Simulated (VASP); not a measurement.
# Cd on the Tm site in a supercell of TmSb, part 2 of 5

How easily does Cd on the Tm site form in TmSb? The host is relaxed first, then a supercell is run with and without the defect. The start is a cell from a database of measured crystal structures.

VASP 6.6.1, plane waves and PAW; the level of theory is named at each step.

Still holding for the runs below: The data set Tm_3 holds the 4f electrons frozen in the core, so no f bands or f moments appear.

So far. Step 2 (Relaxing the host crystal): The run ended after 3 ionic steps, 0.012 eV below its first step, once forces and stress met EDIFFG = -0.02.

The database entry behind the starting cell differs from later determinations by our own check (an axis about 0.4 % long against later determinations), so it need not match the best structure at ambient conditions.

### 3. The perfect supercell

Level of this step: PBEsol, 4f electrons in the core; plane waves and PAW (Tm_3, Sb) (VASP).

System of this step: TmSb. Symmetry: Fm-3m, No. 225, cubic system. The conventional cell has a = 6.040 Å, b = 6.040 Å, c = 6.040 Å, α = 90.00°, β = 90.00°, γ = 90.00°. Nearest to Tm lie 6 Sb at 3.02 Å. Nearest to Sb lie 6 Tm at 3.02 Å. Farther neighbours are not listed.

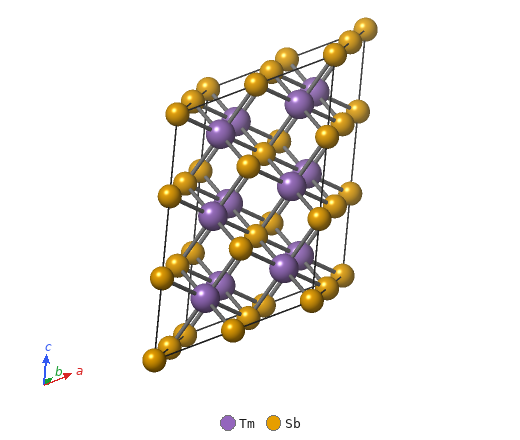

The cell of this step (thulium purple, antimony orange). Bonds to atoms that aren't drawn are left out. Some periodic images of atoms are drawn too.

The same cell, mesh and cutoff without the defect give the energy to subtract and, in a gapped host, the band edges to count from, so that most errors cancel.

Input file INCAR:

```
SYSTEM = TmSb
PREC = Normal
ENCUT = 300
EDIFF = 1E-05
NELM = 120
ISMEAR = 1
SIGMA = 0.2
LREAL = Auto
ALGO = Fast
GGA = PS
NBANDS = 108
LORBIT = 11
LWAVE = .FALSE.
LCHARG = .FALSE.
KPAR = 4
```

Input file POSCAR:

```
TmSb
1.0
    0.0000000000      6.0404782726      6.0404782726
    6.0404782726      0.0000000000      6.0404782726
    9.0607174089      9.0607174089      0.0000000000
Tm Sb
12 12
Direct
    0.2500000000      0.2500000000      0.1666666667
    0.2500000000      0.2500000000      0.5000000000
    0.2500000000      0.2500000000      0.8333333333
    0.2500000000      0.7500000000      0.1666666667
    0.2500000000      0.7500000000      0.5000000000
    0.2500000000      0.7500000000      0.8333333333
    0.7500000000      0.2500000000      0.1666666667
    0.7500000000      0.2500000000      0.5000000000
    0.7500000000      0.2500000000      0.8333333333
    0.7500000000      0.7500000000      0.1666666667
    0.7500000000      0.7500000000      0.5000000000
    0.7500000000      0.7500000000      0.8333333333
    0.0000000000      0.0000000000      0.0000000000
    0.0000000000      0.0000000000      0.3333333333
    0.0000000000      0.0000000000      0.6666666667
    0.0000000000      0.5000000000      0.0000000000
    0.0000000000      0.5000000000      0.3333333333
    0.0000000000      0.5000000000      0.6666666667
    0.5000000000      0.0000000000      0.0000000000
    0.5000000000      0.0000000000      0.3333333333
    0.5000000000      0.0000000000      0.6666666667
    0.5000000000      0.5000000000      0.0000000000
    0.5000000000      0.5000000000      0.3333333333
    0.5000000000      0.5000000000      0.6666666667
```

Input file KPOINTS:

```
Automatic mesh
0
Gamma
5 5 4
0 0 0
```

The projector-augmented-wave data sets are Tm_3 and Sb (PBE family, release 64).

On the command line:

```
> mpirun -np 4 vasp_std
```

The log of the run:

```text
[banner, memory and clock lines left out]
running    4 mpi-ranks, on    1 nodes
 distrk:  each k-point on    1 cores,    4 groups
 distr:  one band on    1 cores,    1 groups

 POSCAR found type information on POSCAR TmSb
 POSCAR found :  2 types and      24 ions
 [... a notice as in an earlier step ...]

 LDA part: xc-table for (Slater+PW92), standard interpolation
|                                                                             |
|           W    W    AA    RRRRR   N    N  II  N    N   GGGG   !!!           |
|           W    W   A  A   R    R  NN   N  II  NN   N  G    G  !!!           |
|           W    W  A    A  R    R  N N  N  II  N N  N  G       !!!           |
|           W WW W  AAAAAA  RRRRR   N  N N  II  N  N N  G  GGG   !            |
|           WW  WW  A    A  R   R   N   NN  II  N   NN  G    G                |
|           W    W  A    A  R    R  N    N  II  N    N   GGGG   !!!           |
|                                                                             |
|     Your reciprocal lattice and k-lattice belong to different lattice       |
|     classes:                                                                |
|                                                                             |
|        The reciprocal lattice is body-centered orthorhombic,                |
|        whereas your k-lattice is base-centered monoclinic.                  |
|                                                                             |
|     Results are often still useful ...                                      |
|                                                                             |

 POSCAR, INCAR and KPOINTS ok, starting setup
 FFT: planning ... GRIDC
 FFT: planning ... GRID_SOFT
 FFT: planning ... GRID
 WAVECAR not read
 entering main loop
       N       E                     dE             d eps       ncg     rms          rms(c)
DAV:   1     0.106220302135E+04    0.10622E+04   -0.47907E+04  7144   0.944E+02
DAV:   2    -0.111331143926E+02   -0.10733E+04   -0.10304E+04  9048   0.452E+02
DAV:   3    -0.135195653488E+03   -0.12406E+03   -0.11916E+03 11256   0.117E+02
DAV:   4    -0.141196348386E+03   -0.60007E+01   -0.59203E+01 10896   0.242E+01
DAV:   5    -0.141300045308E+03   -0.10370E+00   -0.10335E+00 11216   0.360E+00    0.704E+01
RMM:   6    -0.139650552497E+03    0.16495E+01   -0.38003E+00  9708   0.459E+00    0.433E+01
RMM:   7    -0.140044690169E+03   -0.39414E+00   -0.67643E+00 10986   0.561E+00    0.242E+00
RMM:   8    -0.139773327496E+03    0.27136E+00   -0.12530E+00  9694   0.306E+00    0.131E+00
RMM:   9    -0.139784741329E+03   -0.11414E-01   -0.91879E-02 10101   0.109E+00    0.534E-01
RMM:  10    -0.139785575744E+03   -0.83441E-03   -0.29000E-02 11618   0.484E-01    0.229E-01
RMM:  11    -0.139785912134E+03   -0.33639E-03   -0.63291E-03 11842   0.201E-01    0.751E-02
RMM:  12    -0.139786035150E+03   -0.12302E-03   -0.11492E-03 11002   0.814E-02    0.112E-01
RMM:  13    -0.139786025088E+03    0.10063E-04   -0.20363E-04  8387   0.356E-02    0.895E-02
RMM:  14    -0.139786003444E+03    0.21643E-04   -0.11018E-04  7981   0.277E-02    0.285E-02
RMM:  15    -0.139786008239E+03   -0.47948E-05   -0.13368E-04  9061   0.266E-02    0.260E-02
RMM:  16    -0.139786007818E+03    0.42065E-06   -0.19765E-05  6132   0.161E-02
   1 F= -.13978601E+03 E0= -.13978662E+03  d E =0.184225E-02
```

The job ended after 4.5 min (4 MPI ranks of Intel Xeon Platinum 8259CL at 2.50GHz (Skylake/Cascade Lake), shared host; peak memory 2.8 GiB; 18 min of CPU time).

From OUTCAR (step 3):

```text
  LATTYP: Found a face centered orthorhombic cell.
 ALAT       =     8.5425262963
 B/A-ratio  =     1.7320508076
 C/A-ratio  =     2.4494897428

 Subroutine GETGRP returns: Found  4 space group operations
 (whereof  4 operations were pure point group operations)

The static configuration has the point symmetry C_2h.

 Found     33 irreducible k-points:

   k-points           NKPTS =     33   k-points in BZ     NKDIM =     33   number of bands    NBANDS=    108

   dimension x,y,z NGX =    36 NGY =   36 NGZ =   54
   dimension x,y,z NGXF=    72 NGYF=   72 NGZF=  108

   ENCUT  =  300.0 eV  22.05 Ry    4.70 a.u.  12.06 12.06 18.10*2*pi/ulx,y,z

   NELECT =     168.0000    total number of electrons

 E-fermi :   5.2856

 k-point     1 :       0.0000    0.0000    0.0000
  band No.  band energies     occupation
    ...
     78       4.1404      2.00000
     79       4.1404      2.00000
     80       4.4945      2.00000
     81       4.4949      2.00000
     82       4.6814      2.00017
     83       5.7689     -0.00333
     84       5.7689     -0.00333
     85       5.7689     -0.00333
     86       5.7689     -0.00333
     87       6.1639     -0.00000
    ...

 k-point     2 :       0.2000    0.0000    0.0000
  band No.  band energies     occupation
    ...
     80       4.3481      2.00000
     81       4.4479      2.00000
     82       4.9495      2.03883
     83       5.2453      1.33313
     84       5.3035      0.84878
     85       5.4051      0.16193
     86       5.4058      0.15889
     87       6.2104     -0.00000
     88       6.3402     -0.00000
     89       6.3459     -0.00000
    ...

  Total        0.3968425      0.3968425      0.4796920     -0.0243685      0.0044810      0.0044809
  in kB        0.9615978      0.9615978      1.1623523     -0.0590478      0.0108580      0.0108578
  external PRESSURE =       1.0285160 kB  Pullay stress =       0.0000000 kB

  energy-cutoff  :      300.00
  volume of cell :      661.20
      direct lattice vectors                 reciprocal lattice vectors
     0.000000000  6.040478273  6.040478273    -0.082774902  0.082774902  0.082774902
     6.040478273  0.000000000  6.040478273     0.082774902 -0.082774902  0.082774902
     9.060717409  9.060717409  0.000000000     0.055183268  0.055183268 -0.055183268

 POSITION                                       TOTAL-FORCE (eV/Angst)
 -----------------------------------------------------------------------------------
      3.02024      3.02024      3.02024        -0.000000      0.000000     -0.000000
      6.04048      6.04048      3.02024         0.000000     -0.000000     -0.000000
      9.06072      9.06072      3.02024        -0.000000     -0.000000      0.000000
      6.04048      3.02024      6.04048        -0.000000     -0.000000      0.000000
      9.06072      6.04048      6.04048        -0.000000     -0.000000     -0.000000
     12.08096      9.06072      6.04048         0.000000     -0.000000     -0.000000
      3.02024      6.04048      6.04048        -0.000000      0.000000      0.000000
      6.04048      9.06072      6.04048         0.000000      0.000000     -0.000000
      9.06072     12.08096      6.04048         0.000000      0.000000      0.000000
      6.04048      6.04048      9.06072         0.000000      0.000000      0.000000
      9.06072      9.06072      9.06072         0.000000     -0.000000      0.000000
     12.08096     12.08096      9.06072         0.000000     -0.000000      0.000000
      0.00000      0.00000      0.00000         0.000000      0.000000      0.000000
      3.02024      3.02024      0.00000        -0.000000      0.000000      0.000000
      6.04048      6.04048      0.00000         0.000000      0.000000      0.000000
      3.02024      0.00000      3.02024         0.000000     -0.000000     -0.000000
      6.04048      3.02024      3.02024         0.000000     -0.000000     -0.000000
      9.06072      6.04048      3.02024         0.000000     -0.000000      0.000000
      0.00000      3.02024      3.02024         0.000000     -0.000000      0.000000
      3.02024      6.04048      3.02024        -0.000000      0.000000      0.000000
      6.04048      9.06072      3.02024         0.000000      0.000000     -0.000000
      3.02024      3.02024      6.04048        -0.000000     -0.000000     -0.000000
      6.04048      6.04048      6.04048        -0.000000      0.000000      0.000000
      9.06072      9.06072      6.04048        -0.000000      0.000000     -0.000000
 -----------------------------------------------------------------------------------
    total drift:                                0.000000      0.000000      0.000000

  FREE ENERGIE OF THE ION-ELECTRON SYSTEM (eV)
  ---------------------------------------------------
  free  energy   TOTEN  =      -139.7860078185 eV

  energy  without entropy=     -139.7878500680  energy(sigma->0) =     -139.78662190

 total charge
# of ion       s       p       d       tot
------------------------------------------
    1        0.374   6.724   1.152   8.250
    2        0.374   6.724   1.152   8.250
    3        0.374   6.724   1.152   8.250
    4        0.374   6.724   1.152   8.250
    5        0.374   6.724   1.152   8.250
    6        0.374   6.724   1.152   8.250
    7        0.374   6.724   1.152   8.250
    8        0.374   6.724   1.152   8.250
    9        0.374   6.724   1.152   8.250
   10        0.374   6.724   1.152   8.250
   11        0.374   6.724   1.152   8.250
   12        0.374   6.724   1.152   8.250
   13        1.116   1.471   0.016   2.604
   14        1.116   1.471   0.016   2.604
   15        1.116   1.471   0.016   2.604
   16        1.116   1.471   0.016   2.604
   17        1.116   1.471   0.016   2.604
   18        1.116   1.471   0.016   2.604
   19        1.116   1.471   0.016   2.604
   20        1.116   1.471   0.016   2.604
   21        1.116   1.471   0.016   2.604
   22        1.116   1.471   0.016   2.604
   23        1.116   1.471   0.016   2.604
   24        1.116   1.471   0.016   2.604
--------------------------------------------------
tot         17.882  98.343  14.022 130.247

[... 7 further parts left out ...]
```

This step gave:

```yaml
electronic_cycles: 16
electrons: 168
free_energy_toten: -139.7860 eV
energy_at_zero_smearing: -139.7866 eV
fermi_energy: 5.286 eV
```

The host is treated as a metal, as its relaxation found a gap under 0.3 eV or none, and only the neutral defect is run.

(Part 2 of 5 ends here.)

[Lines on the potential files, build, host, timing and source positions are cut from VASP's logs without a mark.]

[Logs are printed without paths, hosts, clocks, repeated set-up lines and the standing remarks that a program may print on its own settings, such as how far it seeks lower states.]

[Hosts, paths, dates, database ids (printed as entryN), source tags and the programs' standing remarks are cut or masked in the printed files.]

[Runs that stopped without an error message from VASP are left out.]

[In band tables of VASP the shares of atoms and orbitals are scaled to a sum of 1 inside the atoms' spheres.]
